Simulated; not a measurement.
## Field-gradient calculation of VAgH2O4 (part 1 of 2)

VAgH2O4 (Pnma, 32 atoms in the cell), computed with DFT, r2SCAN, plane-wave PAW, default files, scalar-relativistic, no spin polarisation.

The structure derives from a Materials Project entry. It belongs to a series of runs on one base structure; here: functional r2SCAN. Figures and captions count atoms from 1; the log counts them from 0 in places.

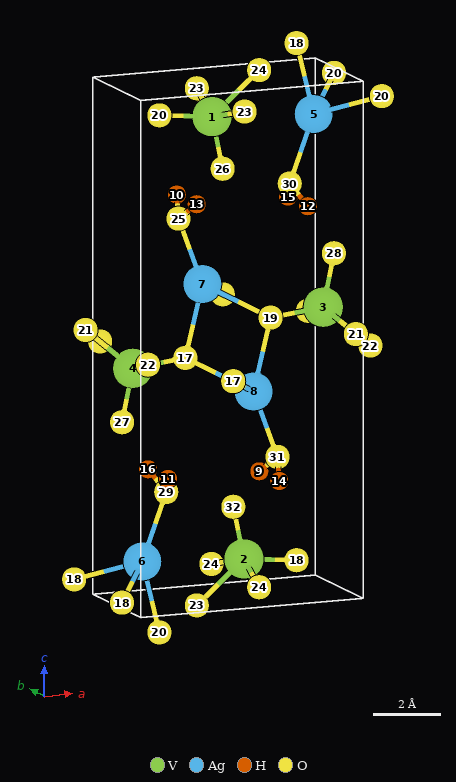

Fig. 1: The structure as given in the input (ball-and-stick view of the cell of the calculation, seen slightly off an axis; bonded neighbours outside the cell are drawn too; atoms are numbered from 1 in the order of the input).

## Summary

```tsv
quantity	value
outcome	converged
space group (tolerance 0.01 Å)	Pnma (62)
electrons treated	232
free energy	−51315.0859 eV
Fermi energy	4.447 eV
gap on the k-point mesh	2.06 eV
pressure	−5.57 GPa
field gradient V_zz (10²¹ V/m²)	V 2.59, V 2.59, V 2.59, V 2.59, Ag −11.78, Ag −11.78, Ag −11.78, Ag −11.78 (the first 8 of 32 sites)
largest force (length of the vector)	1.509 eV/Å
hardware	1 thread of an Arm (aarch64) CPU, shared host
wall time	4.6 min
peak memory	2.2 GiB
```

The program warns: the field gradients leave out spin–orbit coupling. The cell is under a tension of 5.6 GPa at this level, so it is not at its equilibrium volume.

## Input
```yaml
crystal:
  lattice:
    - [7.244727, 0.0, 0.0]
    - [0.0, 3.702376, 0.0]
    - [0.0, 0.0, 15.860168]
  atoms:
    - { symbol: V, position: [0.374538, 0.25, 0.943529] }
    - { symbol: V, position: [0.625462, 0.75, 0.056471] }
    - { symbol: V, position: [0.874538, 0.25, 0.556471] }
    - { symbol: V, position: [0.125462, 0.75, 0.443529] }
    - { symbol: Ag, position: [0.938717, 0.75, 0.905096] }
    - { symbol: Ag, position: [0.061283, 0.25, 0.094904] }
    - { symbol: Ag, position: [0.438717, 0.75, 0.594904] }
    - { symbol: Ag, position: [0.561283, 0.25, 0.405096] }
    - { symbol: H, position: [0.631884, 0.457999, 0.238813] }
    - { symbol: H, position: [0.368116, 0.957999, 0.761187] }
    - { symbol: H, position: [0.131884, 0.042001, 0.261187] }
    - { symbol: H, position: [0.868116, 0.542001, 0.738813] }
    - { symbol: H, position: [0.368116, 0.542001, 0.761187] }
    - { symbol: H, position: [0.631884, 0.042001, 0.238813] }
    - { symbol: H, position: [0.868116, 0.957999, 0.738813] }
    - { symbol: H, position: [0.131884, 0.457999, 0.261187] }
    - { symbol: O, position: [0.362193, 0.75, 0.454883] }
    - { symbol: O, position: [0.862193, 0.75, 0.045117] }
    - { symbol: O, position: [0.637807, 0.25, 0.545117] }
    - { symbol: O, position: [0.137807, 0.25, 0.954883] }
    - { symbol: O, position: [0.913499, 0.75, 0.525572] }
    - { symbol: O, position: [0.086501, 0.25, 0.474428] }
    - { symbol: O, position: [0.413499, 0.75, 0.974428] }
    - { symbol: O, position: [0.586501, 0.25, 0.025572] }
    - { symbol: O, position: [0.331319, 0.75, 0.725313] }
    - { symbol: O, position: [0.422426, 0.25, 0.840989] }
    - { symbol: O, position: [0.077574, 0.75, 0.340989] }
    - { symbol: O, position: [0.922426, 0.25, 0.659011] }
    - { symbol: O, position: [0.168681, 0.25, 0.225313] }
    - { symbol: O, position: [0.831319, 0.75, 0.774687] }
    - { symbol: O, position: [0.668681, 0.25, 0.274687] }
    - { symbol: O, position: [0.577574, 0.75, 0.159011] }
kpoints:
  mp_grid: { grid: [4, 7, 2] }
scf:
  occupations: { method: fermi_dirac, width: 0.02 }
hamiltonian:
  xc: r2scan
  pseudopotentials: { kind: paw }
output:
  forces: true
  stress: true
  populations: true
  efg:
    quadrupole_moments_barn: { V: -0.052, H: 0.00285783, O: -0.02558 }
    contact_densities: true
```

Run as:
```bash
dft run input.yaml --threads 1 --pin off --max-ram 3072MiB --backend cpu --events-out ev --progress --plain --runs-dir out
```

## Output
```
Ag: output.efg is read without spin–orbit coupling, which moves field gradients at and beside such atoms by some per cent and up to a factor of two; PAW files take it under magnetization.noncollinear and magnetization.spin_orbit
Engine: dft, aarch64-unknown-linux-gnu
Pseudopotentials: kind: paw
Pseudopotential: V, paw, valence charge 13, recommended cutoff 500 eV (meta_gga), V.paw
Pseudopotential: Ag, paw, valence charge 19, recommended cutoff 500 eV (meta_gga), Ag.paw
Pseudopotential: H, paw, valence charge 1, recommended cutoff 500 eV (meta_gga), H.paw
Pseudopotential: O, paw, valence charge 6, recommended cutoff 500 eV (meta_gga), O.paw
Functional definition: r2SCAN
  parameter k0 = 0.174
  parameter k1 = 0.065
  parameter a1 = 4.9479
  exchange = r2scan_x(k0 = k0, k1 = k1, a1 = a1)
  correlation = r2scan_c
Crystal: 32 atoms, lattice volume = 425.413 Å³
Basis set: ecut = 500 eV, 10799 PW (Γ), exchange–correlation on 216×120×480 points (64 copies of the dense FFT grid, shifted against one another)
Bands: 148, of which v1, the nominal top of the filled ones, is band 116 counted from 1 (115 counted from 0)
Symmetry: 8 space group operations
Space group: Pnma (ITA 62), of the structure as read, at distance tolerance 7.5e-5 Å
k-points: 24 of 56
Non-local potential: V, projectors of the file, l = 0: 3, l = 1: 2, l = 2: 3, l = 3: 1
Non-local potential: Ag, projectors of the file, l = 0: 3, l = 1: 2, l = 2: 2, l = 3: 1
Non-local potential: H, projectors of the file, l = 0: 2, l = 1: 1
Non-local potential: O, projectors of the file, l = 0: 2, l = 1: 2, l = 2: 1
PAW form: soft (Blöchl's): semilocal exchange-correlation on the pseudo side does not see the compensation charge
PAW frozen core: V, regenerated for the run's functional (the file was generated under x = pbe(κ = 0.804, μ = 0.2195149727645171), c = pbe(β = 0.06672455060314922))
PAW frozen core: Ag, regenerated for the run's functional (the file was generated under x = pbe(κ = 0.804, μ = 0.2195149727645171), c = pbe(β = 0.06672455060314922))
PAW frozen core: O, regenerated for the run's functional (the file was generated under x = pbe(κ = 0.804, μ = 0.2195149727645171), c = pbe(β = 0.06672455060314922))
PAW one-centre angular grid: V, 590 points (default); XC on 160 Gauss nodes
PAW one-centre angular grid: Ag, 590 points (default); XC on 160 Gauss nodes
PAW one-centre angular grid: H, 302 points (default); XC on 160 Gauss nodes
PAW one-centre angular grid: O, 302 points (default); XC on 160 Gauss nodes
Initial density: superposition of atomic densities (neutral atoms: chi_scale 0, normalization atom), corrected by the library's trained network
Initial wavefunctions: pseudopotential atomic-orbital guess
Functional: x = r2scan, c = r2scan; τ floored in thin density (d = 2e-4 eV/Å³)
SCF iter   1: F=—  HF=-51315.380512 eV  |F-HF|=—  |Δ(HF+E_count)|=         —  Δρ=2.53e-2  dr2=3.70e0  dr2_τ=1.57e0  ethr=1.77e-3  ⟨swp⟩=6.0  Hψ=12493  notcnv=0  defer=267
preconditioner: auto → Resta (q_TF=auto, 2.466 Å⁻¹)  ε∞=5.4  [insulator: Δε(μ)=2.610 eV  Ē_g=11.099 eV  σ=0.020 eV  W_gap=1.00  n_scr=110 (ndim 8)  ℏωp=23.3 eV  f_vac=0.239  D(μ)=0.00/eV (n_scr^D=0)  ε∞_Penn≈5.4]
SCF iter   2: F=—  HF=-51315.683418 eV  |F-HF|=—  |Δ(HF+E_count)|=   3.03e-1  Δρ=3.58e-2  dr2=6.48e0  dr2_τ=4.52e-1  ethr=1.60e-3  ⟨swp⟩=3.0  Hψ=6695  notcnv=0  defer=620
SCF iter   3: F=—  HF=-51315.094783 eV  |F-HF|=—  |Δ(HF+E_count)|=   5.89e-1  Δρ=8.37e-3  dr2=2.26e-1  dr2_τ=1.06e-2  ethr=1.60e-3  ⟨swp⟩=2.0  Hψ=4604  notcnv=0  defer=620
SCF iter   4: F=—  HF=-51315.093425 eV  |F-HF|=—  |Δ(HF+E_count)|=   1.36e-3  Δρ=4.22e-3  dr2=9.15e-2  dr2_τ=5.54e-3  ethr=9.74e-5  ⟨swp⟩=2.0  Hψ=4274  notcnv=0  defer=624
SCF iter   5: F=—  HF=-51315.087136 eV  |F-HF|=—  |Δ(HF+E_count)|=   6.29e-3  Δρ=1.73e-3  dr2=1.78e-2  dr2_τ=6.43e-4  ethr=3.94e-5  ⟨swp⟩=2.0  Hψ=4209  notcnv=0  defer=624
SCF iter   6: F=—  HF=-51315.085481 eV  |F-HF|=—  |Δ(HF+E_count)|=   1.65e-3  Δρ=4.05e-4  dr2=8.83e-4  dr2_τ=5.61e-5  ethr=7.69e-6  ⟨swp⟩=2.0  Hψ=4600  notcnv=0  defer=624
SCF iter   7: F=—  HF=-51315.085473 eV  |F-HF|=—  |Δ(HF+E_count)|=   8.07e-6  Δρ=2.56e-4  dr2=3.72e-4  dr2_τ=1.79e-5  ethr=3.81e-7  ⟨swp⟩=2.0  Hψ=4456  notcnv=0  defer=624
SCF iter   8: F=—  HF=-51315.085470 eV  |F-HF|=—  |Δ(HF+E_count)|=   3.30e-6  Δρ=1.35e-4  dr2=9.63e-5  dr2_τ=9.49e-6  ethr=1.60e-7  ⟨swp⟩=2.0  Hψ=4460  notcnv=0  defer=624
SCF iter   9: F=—  HF=-51315.085930 eV  |F-HF|=—  |Δ(HF+E_count)|=   4.60e-4  Δρ=3.78e-5  dr2=7.09e-6  dr2_τ=5.01e-7  ethr=4.15e-8  ⟨swp⟩=2.0  Hψ=4648  notcnv=0  defer=624
SCF iter  10: F=—  HF=-51315.085932 eV  |F-HF|=—  |Δ(HF+E_count)|=   2.24e-6  Δρ=2.75e-5  dr2=3.62e-6  dr2_τ=2.07e-7  ethr=3.06e-9  ⟨swp⟩=2.0  Hψ=4235  notcnv=0  defer=624
SCF iter  11: F=—  HF=-51315.085932 eV  |F-HF|=—  |Δ(HF+E_count)|=   7.96e-8  Δρ=4.92e-6  dr2=1.17e-7  dr2_τ=6.65e-9  ethr=1.56e-9  ⟨swp⟩=2.0  Hψ=3973  notcnv=0  defer=624
SCF iter  12: F=-51315.085932 eV  HF=-51315.085932 eV  |F-HF|=9.53e-10  |Δ(HF+E_count)|=   4.61e-8  Δρ=2.13e-6  dr2=1.82e-8  dr2_τ=1.78e-9  ethr=4.31e-11  ⟨swp⟩=11.0  Hψ=15780  notcnv=0
SCF 1 converged in 12 iterations: F = -51315.085932 eV  dr2 = 1.82e-8
  greatest PAW one-centre occupation: 1.002 electrons in one spin orbital (limit 2), on the Ag atom at site 7 (counted from 0), in its partial waves of l = 1
```

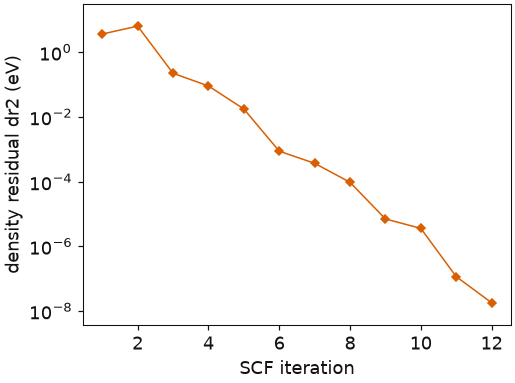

Fig. 2: Convergence of the self-consistent field: density residual dr2 against the SCF iteration. The residual falls almost steadily, with no more than small rises.

```
SCF converged after 12 iterations
Free energy (F): -51315.085932 eV
Harris-Foulkes:  -51315.085932 eV  (|F-HF|=9.53e-10)
Internal energy: -51315.085932 eV  (E = F + TS)
E sigma→0 (E₀):  -51315.085932 eV
Fermi energy:    4.447137 eV
--- Per-component energies (eV) ---
  E_band       = -3720.482030
  E_kinetic    = 6357.356375
  E_local      = -31603.638981  (includes V_loc(G=0)·N_el)
  E_nonlocal   = 905.650437
  E_hartree    = 13524.401096
  E_xc         = -2444.972356
  E_vxc        = -3558.912422  (∫ρ·V_xc dr)
  E_paw        = -22733.129734  (= ΣΔE_a)
  E_vpaw       = -3114.199432  (= ΣTr[D̂ρ^β])
  E_aug_tail   = 0.013957  (compensation charges beyond the density's cutoff)
  E_vtau       = 244.443162  (kinetic-family band-sum trace: ∫τ·v_τ [+ j·A + Jᵃ·Aᵃ] dr)
  E_ewald      = -15317.155305
  E_core_change = -3.611421  (= ΣΔE_core)
  E_smearing   = -0.000000  (= −TS)
  E_closure    = -0.000000  (closes the sum)
  Σ components = -51315.085932   (vs F -51315.085932, Δ=0.00e0)
--- Forces (eV/Å), atoms counted from 1 ---
  atom   1  V     -0.61183413    -0.00000000    -0.81567664
  atom   2  V      0.61183413     0.00000000     0.81567664
  atom   3  V     -0.61183413    -0.00000000     0.81567664
  atom   4  V      0.61183413     0.00000000    -0.81567664
  atom   5  Ag     0.05127144     0.00000000     0.10933197
  atom   6  Ag    -0.05127144    -0.00000000    -0.10933197
  atom   7  Ag     0.05127144     0.00000000    -0.10933197
  atom   8  Ag    -0.05127144    -0.00000000     0.10933197
  atom   9  H      0.11989730    -0.48557072     0.28456428
  atom  10  H     -0.11989730    -0.48557072    -0.28456428
  atom  11  H      0.11989730     0.48557072    -0.28456428
  atom  12  H     -0.11989730     0.48557072     0.28456428
  atom  13  H     -0.11989730     0.48557072    -0.28456428
  atom  14  H      0.11989730     0.48557072     0.28456428
  atom  15  H     -0.11989730    -0.48557072     0.28456428
  atom  16  H      0.11989730    -0.48557072    -0.28456428
  atom  17  O     -1.19703111    -0.00000000    -0.07927131
  atom  18  O     -1.19703111    -0.00000000     0.07927131
  atom  19  O      1.19703111    -0.00000000     0.07927131
  atom  20  O      1.19703111    -0.00000000    -0.07927131
  atom  21  O      0.18563356     0.00000000    -0.02219541
  atom  22  O     -0.18563356     0.00000000     0.02219541
  atom  23  O      0.18563356     0.00000000     0.02219541
  atom  24  O     -0.18563356     0.00000000    -0.02219541
  atom  25  O      0.29744852    -0.00000000     0.44990640
  atom  26  O     -0.24889147     0.00000000     1.48814941
  atom  27  O      0.24889147    -0.00000000     1.48814941
  atom  28  O     -0.24889147     0.00000000    -1.48814941
  atom  29  O     -0.29744852    -0.00000000     0.44990640
  atom  30  O      0.29744852    -0.00000000    -0.44990640
  atom  31  O     -0.29744852    -0.00000000    -0.44990640
  atom  32  O      0.24889147    -0.00000000    -1.48814941
  max |Σ_I F_I| component: 8.33e-16 eV/Å
--- Stress (GPa, compression-positive) ---
       -5.593492       0.000000       0.000000
        0.000000      -4.736065       0.000000
        0.000000       0.000000      -6.376277
  P = ⅓ Tr σ = -5.5686 GPa (-55.686 kbar)
--- PAW observables at the nuclei: V_zz in 10²¹ V/m², potentials from the cell's mean, atoms counted from 1 ---
  atom   1  V  V_zz =    +2.588838   η = 0.9109   by run symmetry: allowed   C_q = -3.2551 MHz
            electrostatic potential = -2682.954336 V   contact ρ = 65946.372437 e/Å³
  atom   2  V  V_zz =    +2.588838   η = 0.9109   by run symmetry: allowed   C_q = -3.2551 MHz
            electrostatic potential = -2682.954336 V   contact ρ = 65946.372437 e/Å³
  atom   3  V  V_zz =    +2.588838   η = 0.9109   by run symmetry: allowed   C_q = -3.2551 MHz
            electrostatic potential = -2682.954336 V   contact ρ = 65946.372437 e/Å³
  atom   4  V  V_zz =    +2.588838   η = 0.9109   by run symmetry: allowed   C_q = -3.2551 MHz
            electrostatic potential = -2682.954336 V   contact ρ = 65946.372437 e/Å³
  atom   5  Ag V_zz =   -11.776644   η = 0.0309   by run symmetry: allowed
            electrostatic potential = -7471.237172 V   contact ρ = 947714.501569 e/Å³
  atom   6  Ag V_zz =   -11.776644   η = 0.0309   by run symmetry: allowed
            electrostatic potential = -7471.237172 V   contact ρ = 947714.501569 e/Å³
  atom   7  Ag V_zz =   -11.776644   η = 0.0309   by run symmetry: allowed
            electrostatic potential = -7471.237172 V   contact ρ = 947714.501569 e/Å³
  atom   8  Ag V_zz =   -11.776644   η = 0.0309   by run symmetry: allowed
            electrostatic potential = -7471.237172 V   contact ρ = 947714.501569 e/Å³
  atom   9  H  V_zz =    +3.118246   η = 0.1452   by run symmetry: allowed   C_q = +0.2155 MHz
            electrostatic potential = -36.968725 V   contact ρ = 2.762792 e/Å³
  atom  10  H  V_zz =    +3.118246   η = 0.1452   by run symmetry: allowed   C_q = +0.2155 MHz
            electrostatic potential = -36.968725 V   contact ρ = 2.762792 e/Å³
  atom  11  H  V_zz =    +3.118246   η = 0.1452   by run symmetry: allowed   C_q = +0.2155 MHz
            electrostatic potential = -36.968725 V   contact ρ = 2.762792 e/Å³
  atom  12  H  V_zz =    +3.118246   η = 0.1452   by run symmetry: allowed   C_q = +0.2155 MHz
            electrostatic potential = -36.968725 V   contact ρ = 2.762792 e/Å³
  atom  13  H  V_zz =    +3.118246   η = 0.1452   by run symmetry: allowed   C_q = +0.2155 MHz
            electrostatic potential = -36.968725 V   contact ρ = 2.762792 e/Å³
  atom  14  H  V_zz =    +3.118246   η = 0.1452   by run symmetry: allowed   C_q = +0.2155 MHz
            electrostatic potential = -36.968725 V   contact ρ = 2.762792 e/Å³
  atom  15  H  V_zz =    +3.118246   η = 0.1452   by run symmetry: allowed   C_q = +0.2155 MHz
            electrostatic potential = -36.968725 V   contact ρ = 2.762792 e/Å³
  atom  16  H  V_zz =    +3.118246   η = 0.1452   by run symmetry: allowed   C_q = +0.2155 MHz
            electrostatic potential = -36.968725 V   contact ρ = 2.762792 e/Å³
  atom  17  O  V_zz =    -1.855644   η = 0.9884   by run symmetry: allowed   C_q = +1.1478 MHz
            electrostatic potential = -618.739259 V   contact ρ = 2155.160881 e/Å³
  atom  18  O  V_zz =    -1.855644   η = 0.9884   by run symmetry: allowed   C_q = +1.1478 MHz
            electrostatic potential = -618.739259 V   contact ρ = 2155.160881 e/Å³
  atom  19  O  V_zz =    -1.855644   η = 0.9884   by run symmetry: allowed   C_q = +1.1478 MHz
            electrostatic potential = -618.739259 V   contact ρ = 2155.160881 e/Å³
  atom  20  O  V_zz =    -1.855644   η = 0.9884   by run symmetry: allowed   C_q = +1.1478 MHz
            electrostatic potential = -618.739259 V   contact ρ = 2155.160881 e/Å³
  atom  21  O  V_zz =    -4.871651   η = 0.8398   by run symmetry: allowed   C_q = +3.0132 MHz
            electrostatic potential = -618.802003 V   contact ρ = 2152.251704 e/Å³
  atom  22  O  V_zz =    -4.871651   η = 0.8398   by run symmetry: allowed   C_q = +3.0132 MHz
            electrostatic potential = -618.802003 V   contact ρ = 2152.251704 e/Å³
  atom  23  O  V_zz =    -4.871651   η = 0.8398   by run symmetry: allowed   C_q = +3.0132 MHz
            electrostatic potential = -618.802003 V   contact ρ = 2152.251704 e/Å³
  atom  24  O  V_zz =    -4.871651   η = 0.8398   by run symmetry: allowed   C_q = +3.0132 MHz
            electrostatic potential = -618.802003 V   contact ρ = 2152.251704 e/Å³
  atom  25  O  V_zz =   -13.142976   η = 0.6317   by run symmetry: allowed   C_q = +8.1292 MHz
            electrostatic potential = -618.498703 V   contact ρ = 2149.902675 e/Å³
```
